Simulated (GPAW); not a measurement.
# Monolayer T-SnS2, strain -3 %: surface electronic structure

Wanted: the bands by layer, the work function or ionisation potential, and valence spectra of monolayer T-SnS2, strain -3 %. Spin–orbit coupling is left out of the bands unless a step names it.

Calculated with GPAW 26.7.0; DFT, PBEsol, PAW datasets of GPAW, plane waves, scalar-relativistic.

## 1. Set-up

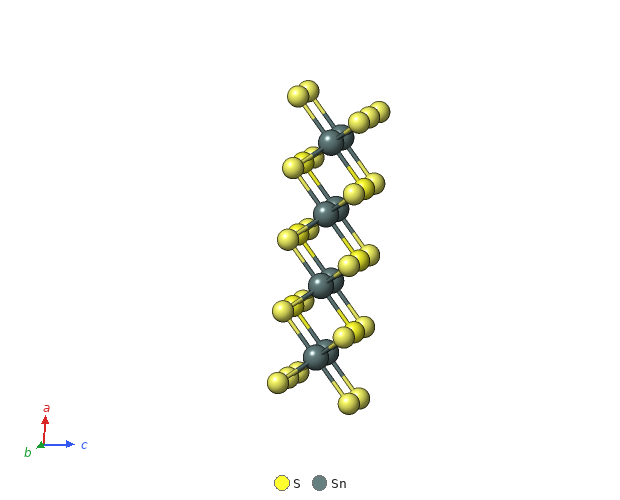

The starting structure, seen from the side, with the c axis across the page (sulfur yellow, tin teal). 3×1×1 cells are drawn. Some periodic images of atoms are drawn too.

The cell holds 3 atoms: 2 S and 1 Sn. Cell: a = 3.530 Å, b = 3.530 Å, c = 17.934 Å, α = 90.0°, β = 90.0°, γ = 120.0°. It derives from SnS2. How the cell was made: sheets cut from a layered crystal; 1 sheet; biaxial strain (%): -3. Regions: L1, 1 atom (1 S); L2, 1 atom (1 Sn); L3, 1 atom (1 S). Vacuum lies along c.

Structure file:

```xyz
3
Lattice="3.5298 0.0000 0.0000 -1.7649 3.0569 0.0000 0.0000 0.0000 17.9340" Properties=species:S:1:pos:R:3
S     0.0000    2.0379   10.4340
Sn    0.0000    0.0000    8.9670
S     1.7649    1.0190    7.5000
```

## 2. Relaxing the atoms

Levels and vacuum steps follow bond lengths, so the atoms are relaxed first.

Contents of run.py:

```python
import json
import numpy as np
from ase import Atoms
from ase.parallel import paropen
from gpaw import GPAW, PW, FermiDirac, Mixer, MixerDif, setup_paths
from ase.constraints import FixAtoms
from ase.optimize import BFGS

setup_paths.insert(0, '.')
atoms = Atoms(['S', 'Sn', 'S'],
              cell=[[3.52983, 0.0, 0.0], [-1.764915, 3.056922, 0.0], [0.0, 0.0, 17.934]],
              scaled_positions=[[0.333333, 0.666667, 0.5818], [0.0, 0.0, 0.5], [0.666667, 0.333333, 0.4182]],
              pbc=(True, True, True))
params = dict(mode=PW(420),
              xc='PBEsol',
              kpts={'size': (6, 6, 1), 'gamma': True},
              occupations=FermiDirac(0.02),
              nbands=-8,
              maxiter=200,
              txt='gs.txt',
              mixer=Mixer(0.05, 8, 80))
atoms.calc = calc = GPAW(**params)
opt = BFGS(atoms, trajectory='relax.traj', logfile='relax.log')
done = opt.run(fmax=0.03, steps=45)
atoms.get_potential_energy()
ef = calc.get_fermi_level()
nk, ns = len(calc.get_ibz_k_points()), calc.get_number_of_spins()
out = dict(free=atoms.get_potential_energy(force_consistent=True), ef=ef, nel=calc.get_number_of_electrons(), cell=atoms.cell[:], frac=atoms.get_scaled_positions(wrap=False),
           eig=[[calc.get_eigenvalues(k, s) for k in range(nk)] for s in range(ns)], forces=atoms.get_forces(apply_constraint=False), done=bool(done))
out['v'] = calc.get_electrostatic_potential().mean(axis=(0, 1))
with paropen('out.json', 'w') as f:
    json.dump(out, f, default=lambda a: a.tolist())
```

Launch:

```console
gpaw-setup -f PBEsol S > setup.log
gpaw-setup -f PBEsol Sn > setup.log
OMP_NUM_THREADS=1 mpirun -n 2 gpaw python run.py > run.log
```

Numbers of over 12 decimals in the logs are rounded to 6 here.

The log of the run:

```text
__  _  _
 | _ |_)|_||  |
 |__||  | ||/\| - 26.7.0

units:  Angstrom and eV
cores:  2
OpenMP: True

Versions:

Paths:
        _gpaw.cpython-312-x86_64-linux-gnu.so

Git-hashes:

OMP_NUM_THREADS: 1

Environment variables:
  GPAW_CPUPY:          False
  GPAW_DEBUG:          False
  GPAW_MPI_BACKEND:    cgpaw
  GPAW_MPI_OPTIONS:    None
  GPAW_NO_C_EXTENSION: False
  GPAW_NO_GPU_MPI:     False
  GPAW_TRACE:          False
  GPAW_USE_GPUS:       False

Input parameters:
  mode=PW(ecut=420.0),
  kpts=MonkhorstPack(size=(6, 6, 1), gamma=True),
  maxiter=200,
  mixer=Pulay(name='pulay', nmaxold=8, beta=0.05, weight=80, sigma=0.015, g_ss=None),
  nbands=-8,
  occupations=Occupations(name='fermi-dirac', width=0.02, fixmagmom=False),
  xc=XC(name='PBEsol')

Diagonalizing LCAO Hamiltonian
Converting LCAO to pw mode

         S

       Sn
            S

Atoms  # Å, Bohr magnetons
|   | symbol |         x |        y |         z |    initial magnetic moments |
|---|--------|-----------|----------|-----------|-----------------------------|
| 0 |      S | -0.000002 | 2.037949 | 10.434001 | ( 0.0000,  0.0000,  0.0000) |
| 1 |     Sn |  0.000000 | 0.000000 |  8.967000 | ( 0.0000,  0.0000,  0.0000) |
| 2 |      S |  1.764917 | 1.018973 |  7.499999 | ( 0.0000,  0.0000,  0.0000) |

Unit cell  # Å
| periodic |         x |        y |         z |   lengths |     angles |
|----------|-----------|----------|-----------|-----------|------------|
|      yes |  3.529830 | 0.000000 |  0.000000 |  3.529830 |  90.000000 |
|      yes | -1.764915 | 3.056922 |  0.000000 |  3.529830 |  90.000000 |
|      yes |  0.000000 | 0.000000 | 17.934000 | 17.934000 | 120.000004 |

Number of symmetries: 2
Symmetry operations  # r_c * U_cc + t_c -> r_c
|   | kind |            matrix            |
|---|------|------------------------------|
| 0 |  E   |  1, 0, 0,  0, 1, 0,  0, 0, 1 |
| 1 |  i   | -1, 0, 0,  0,-1, 0,  0, 0,-1 |

BZ-sampling:
  Number of BZ points: 36
  Number of IBZ points: 20

  Monkhorst-Pack size: [6, 6, 1]
  Monkhorst-Pack shift: [0.083333, 0.083333, 0.0]

K-points  # in reciprocal-cell coordinates
|     |                                coordinates |     weight |
|-----|--------------------------------------------|------------|
|   0 | (  0.00000000,   0.00000000,   0.00000000) | 0.02777778 |
|   1 | (  0.00000000,   0.16666667,   0.00000000) | 0.05555556 |
|   2 | (  0.00000000,   0.33333333,   0.00000000) | 0.05555556 |
|   3 | (  0.00000000,   0.50000000,   0.00000000) | 0.02777778 |
|   4 | (  0.16666667,  -0.33333333,   0.00000000) | 0.05555556 |
|   5 | (  0.16666667,  -0.16666667,   0.00000000) | 0.05555556 |
|   6 | (  0.16666667,   0.00000000,   0.00000000) | 0.05555556 |
|   7 | (  0.16666667,   0.16666667,   0.00000000) | 0.05555556 |
|   8 | (  0.16666667,   0.33333333,   0.00000000) | 0.05555556 |
|   9 | (  0.16666667,   0.50000000,   0.00000000) | 0.05555556 |
| ... |                                            |            |
|  19 | (  0.50000000,   0.50000000,   0.00000000) | 0.02777778 |

Plane wave coefficients: 3816
Cutoff: 420.0 eV

Spin-components: 1 (collinear spins)
Bands:           21
Projectors:      16
Spin-degeneracy: 2
Datatype:        complex128

  Storage: CPU
  Wave functions: 25_354_560 bytes (12_677_280 per core)
  Projectors: 27_769_280 bytes (13_884_640 per core)

Parallelization:
  kpt:    2
  domain: 1
  band:   1

Density:
  Valence electrons: 26.0
  Components: 1
  Grid points: [18 18 90]
  Charge: 0.0  # |e|

Potential:
  Grid points: [18 18 90]

species:
  S:
    name:    Sulfur
    Z:       16.0
    valence: 6
    core:    10
    charge:  0.0  # [|e|]
    compensation charges:
      type: gauss
      rc: 0.24  # [Å]
      lmax: 2
    cutoffs:
      filter: 1.77  # [Å]
      core: 1.66  # [Å]
    projectors
    | kind |    occ | energy [eV] | rcut [Å] |
    |------|--------|-------------|----------|
    |   3s |  2.000 |     -17.192 |    0.974 |
    |   3p |  4.000 |      -6.978 |    0.979 |
    |    s |        |      10.020 |    0.974 |
    |    p |        |      20.234 |    0.979 |
    |    d |        |       0.000 |    0.900 |

    Using partial waves for S as LCAO basis

  Sn:
    name:    Tin
    Z:       50.0
    valence: 14
    core:    36
    charge:  0.0  # [|e|]
    compensation charges:
      type: gauss
      rc: 0.38  # [Å]
      lmax: 2
    cutoffs:
      filter: 2.23  # [Å]
      core: 2.35  # [Å]
    projectors
    | kind |    occ | energy [eV] | rcut [Å] |
    |------|--------|-------------|----------|
    |   5s |  2.000 |     -10.584 |    1.201 |
    |   5p |  2.000 |      -3.711 |    1.270 |
    |   4d | 10.000 |     -25.798 |    1.185 |
    |    s |        |      16.628 |    1.201 |
    |    p |        |      23.501 |    1.270 |
    |    d |        |       1.413 |    1.185 |

    Using partial waves for Sn as LCAO basis

Reference energy: -189616.302005  # eV

eigensolver:
  PPCG
  Converge bands: occupied
  niter=2

density mixing:
  Pulay-Mixer
  Linear mixing parameters: 0.05
  Old densities: 8
  Fourier metric: weight=80, sigma=0.015

occupation numbers:
  Fermi-Dirac:
    width: 0.0200  # eV

poisson solver:
  ecut: 3360.0  # eV

xc functional:
  name: PBEsol with 2 nearest neighbor stencil

Initialization done in: 2.835 s

convergence criteria:
- Maximum [total energy] change in last 3 cyles: 0.0005 eV / valence electron
- Maximum integral of absolute [dens]ity change: 0.0001 electrons / valence electron
- Maximum integral of absolute [eigenst]ate change: 4e-08 eV^2 / valence electron
maximum number of iterations: 200

SCF iterations
|iter     |     time |      energy | eigst |  dens |
|---------|----------|-------------|-------|-------|
|iter:   1|          |  -14.664730 | +0.21 |       |
|iter:   2|          |  -14.600482 | -1.44 | -1.16 |
|iter:   3|          |  -14.291237 | -1.87 | -1.20 |
|iter:   4|          |  -14.256378 | -2.38 | -1.45 |
|iter:   5|          |  -14.240527 | -2.59 | -1.61 |
|iter:   6|          |  -14.249800 | -2.77 | -1.93 |
|iter:   7|          |  -14.237030c| -3.10 | -2.06 |
|iter:   8|          |  -14.237074c| -4.58 | -2.98 |
|iter:   9|          |  -14.237106c| -4.98 | -3.01 |
|iter:  10|          |  -14.237055c| -5.31 | -3.09 |
|iter:  11|          |  -14.237059c| -6.06 | -3.73 |
|iter:  12|          |  -14.237058c| -7.08 | -4.08c|
|iter:  13|          |  -14.237058c| -7.82c| -4.25c|

Converged in 13 steps
SCF loop duration: 18.357 s (1.412 s/step)
Energy contributions relative to reference atoms: (reference = -189616.302005)

Energy contributions:
  Kinetic:          30.309304
[...]
|iter:   6|          |  -14.246021c| -5.59 | -3.28 |
|iter:   7|          |  -14.246007c| -6.21 | -3.55 |
|iter:   8|          |  -14.246005c| -6.75 | -3.82 |
|iter:   9|          |  -14.246005c| -7.54c| -4.55c|

Converged in 9 steps
SCF loop duration: 11.630 s (1.292 s/step)
Energy contributions relative to reference atoms: (reference = -189616.302005)

Energy contributions:
  Kinetic:          29.385477
  Coulomb:         -25.899621
  Zero:              0.023742
  External:          0.000000
  Xc:              -17.755603
  Entropy:          -0.000000
  Spinorbit:         0.000000
  ----------------------------
  Free energy:     -14.246005
  Extrapolated:    -14.246005

dipole moment: (-5.877074, -10.179390, 0.000200)  # |e|*Ang

Fermi level: -1.777
Eigenvalues  # (at kpt = [0.000, 0.000, 0.000])
| band index |      eig [eV] | occ [0-2] |
|------------|---------------|-----------|
[...]
|        ... |               |           |
[...]
Gap: 1.576 eV
Transition (v -> c):
  (s=0, k=5, n=12, [0.17, -0.17, 0.00]) -> (s=0, k=3, n=13, [0.00, 0.50, 0.00])
Direct/indirect transitions are different
Direct gap: 1.915 eV
Transition at: (s=0, k=19, n=12, [0.50, 0.50, 0.00])

Forces  # eV/Ang
|        x |        y |        z |
|----------|----------|----------|
|  0.00001 | -0.00001 |  0.46907 |  # S    0
|  0.00000 |  0.00000 |  0.00000 |  # Sn   1
| -0.00001 |  0.00001 | -0.46907 |  # S    2

Force computation time: 0.088  # s

         S

       Sn
            S

Atoms  # Å, Bohr magnetons
|   | symbol |         x |         y |         z |    initial magnetic moments |
|---|--------|-----------|-----------|-----------|-----------------------------|
| 0 |      S | -0.000001 |  2.037949 | 10.473888 | ( 0.0000,  0.0000,  0.0000) |
| 1 |     Sn | -0.000000 | -0.000000 |  8.967000 | ( 0.0000,  0.0000,  0.0000) |
| 2 |      S |  1.764916 |  1.018973 |  7.460112 | ( 0.0000,  0.0000,  0.0000) |

Unit cell  # Å
| periodic |         x |        y |         z |   lengths |     angles |
|----------|-----------|----------|-----------|-----------|------------|
|      yes |  3.529830 | 0.000000 |  0.000000 |  3.529830 |  90.000000 |
|      yes | -1.764915 | 3.056922 |  0.000000 |  3.529830 |  90.000000 |
|      yes |  0.000000 | 0.000000 | 17.934000 | 17.934000 | 120.000004 |

Initialization done in: 0.291 s

convergence criteria:
- Maximum [total energy] change in last 3 cyles: 0.0005 eV / valence electron
- Maximum integral of absolute [dens]ity change: 0.0001 electrons / valence electron
- Maximum integral of absolute [eigenst]ate change: 4e-08 eV^2 / valence electron
maximum number of iterations: 200

SCF iterations
|iter     |     time |      energy | eigst |  dens |
|---------|----------|-------------|-------|-------|
|iter:   1|          |  -14.335639 | -2.24 |       |
|iter:   2|          |  -14.318793 | -3.88 | -1.94 |
|iter:   3|          |  -14.273856 | -2.64 | -2.01 |
|iter:   4|          |  -14.271693 | -4.35 | -2.42 |
|iter:   5|          |  -14.263424c| -3.81 | -2.61 |
|iter:   6|          |  -14.263126c| -4.35 | -2.69 |
|iter:   7|          |  -14.262771c| -4.95 | -3.07 |
|iter:   8|          |  -14.262740c| -5.87 | -3.24 |
|iter:   9|          |  -14.262740c| -6.76 | -3.81 |
|iter:  10|          |  -14.262739c| -7.13 | -4.07c|
|iter:  11|          |  -14.262739c| -8.01c| -4.40c|

Converged in 11 steps
SCF loop duration: 14.836 s (1.349 s/step)
Energy contributions relative to reference atoms: (reference = -189616.302005)

Energy contributions:
  Kinetic:          26.449874
  Coulomb:         -23.562214
  Zero:              0.034705
  External:          0.000000
  Xc:              -17.185103
  Entropy:          -0.000000
  Spinorbit:         0.000000
  ----------------------------
  Free energy:     -14.262739
  Extrapolated:    -14.262739

dipole moment: (-5.877926, -10.180866, 0.000086)  # |e|*Ang

Fermi level: -2.073
Eigenvalues  # (at kpt = [0.000, 0.000, 0.000])
| band index |      eig [eV] | occ [0-2] |
|------------|---------------|-----------|
[...]
|        ... |               |           |
[...]
Gap: 1.472 eV
Transition (v -> c):
  (s=0, k=5, n=12, [0.17, -0.17, 0.00]) -> (s=0, k=3, n=13, [0.00, 0.50, 0.00])
Direct/indirect transitions are different
Direct gap: 1.833 eV
Transition at: (s=0, k=19, n=12, [0.50, 0.50, 0.00])

Forces  # eV/Ang
|        x |        y |        z |
|----------|----------|----------|
|  0.00001 | -0.00000 |  0.06610 |  # S    0
|  0.00000 |  0.00000 |  0.00000 |  # Sn   1
| -0.00001 |  0.00000 | -0.06610 |  # S    2

Force computation time: 0.103  # s

         S

       Sn
            S

Atoms  # Å, Bohr magnetons
|   | symbol |         x |         y |         z |    initial magnetic moments |
|---|--------|-----------|-----------|-----------|-----------------------------|
| 0 |      S | -0.000001 |  2.037949 | 10.479033 | ( 0.0000,  0.0000,  0.0000) |
| 1 |     Sn | -0.000000 | -0.000000 |  8.967000 | ( 0.0000,  0.0000,  0.0000) |
| 2 |      S |  1.764916 |  1.018973 |  7.454967 | ( 0.0000,  0.0000,  0.0000) |

Unit cell  # Å
| periodic |         x |        y |         z |   lengths |     angles |
|----------|-----------|----------|-----------|-----------|------------|
|      yes |  3.529830 | 0.000000 |  0.000000 |  3.529830 |  90.000000 |
|      yes | -1.764915 | 3.056922 |  0.000000 |  3.529830 |  90.000000 |
|      yes |  0.000000 | 0.000000 | 17.934000 | 17.934000 | 120.000004 |

Initialization done in: 0.311 s

convergence criteria:
- Maximum [total energy] change in last 3 cyles: 0.0005 eV / valence electron
- Maximum integral of absolute [dens]ity change: 0.0001 electrons / valence electron
- Maximum integral of absolute [eigenst]ate change: 4e-08 eV^2 / valence electron
maximum number of iterations: 200

SCF iterations
|iter     |     time |      energy | eigst |  dens |
|---------|----------|-------------|-------|-------|
|iter:   1|          |  -14.265092c| -3.82 |       |
|iter:   2|          |  -14.264628c| -5.47 | -2.72 |
|iter:   3|          |  -14.263408c| -4.19 | -2.80 |
|iter:   4|          |  -14.263345c| -5.93 | -3.21 |
|iter:   5|          |  -14.263124c| -5.39 | -3.39 |
|iter:   6|          |  -14.263108c| -6.07 | -3.48 |
|iter:   7|          |  -14.263105c| -6.81 | -3.81 |
|iter:   8|          |  -14.263105c| -7.20 | -4.03c|
|iter:   9|          |  -14.263105c| -7.99c| -4.77c|

Converged in 9 steps
SCF loop duration: 11.602 s (1.289 s/step)
Energy contributions relative to reference atoms: (reference = -189616.302005)

Energy contributions:
  Kinetic:          25.954221
  Coulomb:         -23.162899
  Zero:              0.036385
  External:          0.000000
  Xc:              -17.090812
  Entropy:          -0.000000
  Spinorbit:         0.000000
  ----------------------------
  Free energy:     -14.263105
  Extrapolated:    -14.263105

dipole moment: (-5.878115, -10.181193, 0.000133)  # |e|*Ang

Fermi level: -2.073
Eigenvalues  # (at kpt = [0.000, 0.000, 0.000])
| band index |      eig [eV] | occ [0-2] |
|------------|---------------|-----------|
[...]
|        ... |               |           |
[...]
|         13 |         0.176 |     0.000 |
|         14 |         1.385 |     0.000 |
|         15 |         3.020 |     0.000 |
|         16 |         3.020 |     0.000 |
|         17 |         3.518 |     0.000 |
|         18 |         3.664 |     0.000 |
|         19 |         4.551 |     0.000 |
|         20 |         5.850 |     0.000 |

Gap: 1.455 eV
Transition (v -> c):
  (s=0, k=5, n=12, [0.17, -0.17, 0.00]) -> (s=0, k=3, n=13, [0.00, 0.50, 0.00])
Direct/indirect transitions are different
Direct gap: 1.819 eV
Transition at: (s=0, k=19, n=12, [0.50, 0.50, 0.00])

Forces  # eV/Ang
|        x |        y |        z |
|----------|----------|----------|
|  0.00000 | -0.00000 |  0.00414 |  # S    0
|  0.00000 |  0.00000 |  0.00000 |  # Sn   1
| -0.00000 |  0.00000 | -0.00414 |  # S    2

Force computation time: 0.105  # s
```

Elapsed: 63 s, on 2 MPI ranks of Intel Xeon at 2.80GHz (Skylake/Cascade Lake), shared host.

The steps of the relaxation:

| step | energy less that of the first step (eV) | largest force (eV/Å) |
| --- | --- | --- |
| 1 | 0.0000 | 0.5965 |
| 2 | -0.0089 | 0.4691 |
| 3 | -0.0257 | 0.0661 |
| 4 | -0.0260 | 0.0041 |

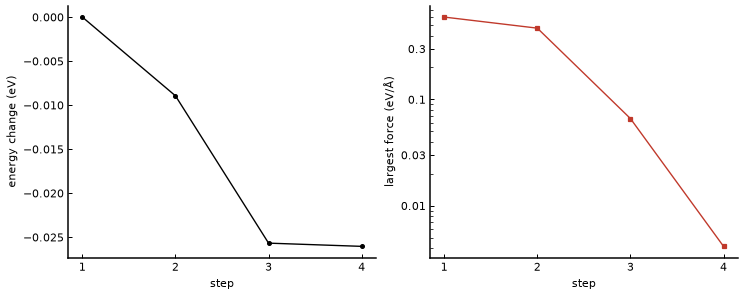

Energy and largest force along the relaxation.

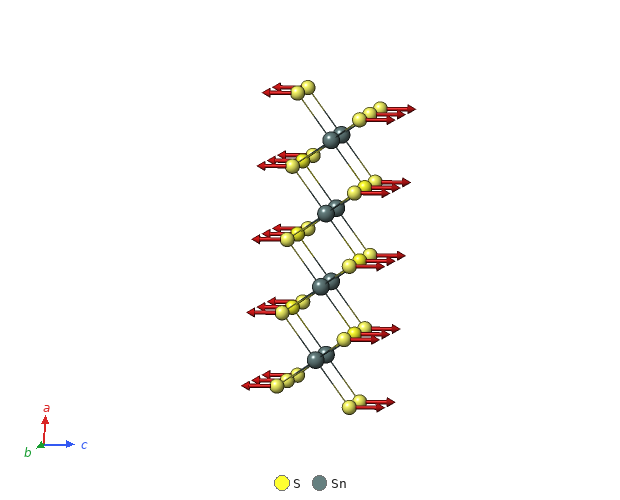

Displacements in the relaxation, exaggerated; the longest in the cell stands for 0.05 Å. 3×1×1 cells are drawn. Some periodic images of atoms are drawn too.

The atoms that moved most (Å):

| atom | dx | dy | dz | length |
| --- | --- | --- | --- | --- |
| S1 | 0.000 | 0.000 | 0.045 | 0.045 |
| S3 | 0.000 | 0.000 | -0.045 | 0.045 |

The relaxed structure:

```cif
data_structure
_symmetry_space_group_name_H-M 'P 1'
_symmetry_Int_Tables_number 1
_cell_length_a 3.5298
_cell_length_b 3.5298
_cell_length_c 17.9340
_cell_angle_alpha 90.000
_cell_angle_beta 90.000
_cell_angle_gamma 120.000
_cell_volume 193.52
loop_
_atom_site_label
_atom_site_type_symbol
_atom_site_fract_x
_atom_site_fract_y
_atom_site_fract_z
_atom_site_occupancy
S1 S 0.33333 0.66667 0.58431 1
Sn2 Sn 0.00000 0.00000 0.50000 1
S3 S 0.66667 0.33333 0.41569 1
```

A gap read on the k-mesh alone can miss the band edges.

Numbers from this step:

```yaml
free_energy: -14.26 eV
fermi_energy: -2.073 eV
gap_on_the_k_mesh: 1.455 eV
ionisation_potential_upper_face: 6.483 eV
upper_vacuum_level_less_the_lowest_empty_level_kohn_sham_affinity: 5.028 eV
ionisation_potential_lower_face: 6.483 eV
```

The relaxation ends 8.7 meV an atom lower, with a reported largest force of 0.0041 eV/Å.

[end of part 1 of 2]

[Logs are printed without paths, hosts, clocks, repeated set-up lines and the standing remarks that a program may print on its own settings, such as how far it seeks lower states.]

[Hosts, paths, dates, database ids (printed as entryN), source tags and the programs' standing remarks are cut or masked in the printed files.]

[Maps of the electrostatic potential energy from the unnamed code leave out the sawtooth potential of an applied field or a dipole correction, so their vacuum need not be flat; work functions include it.]
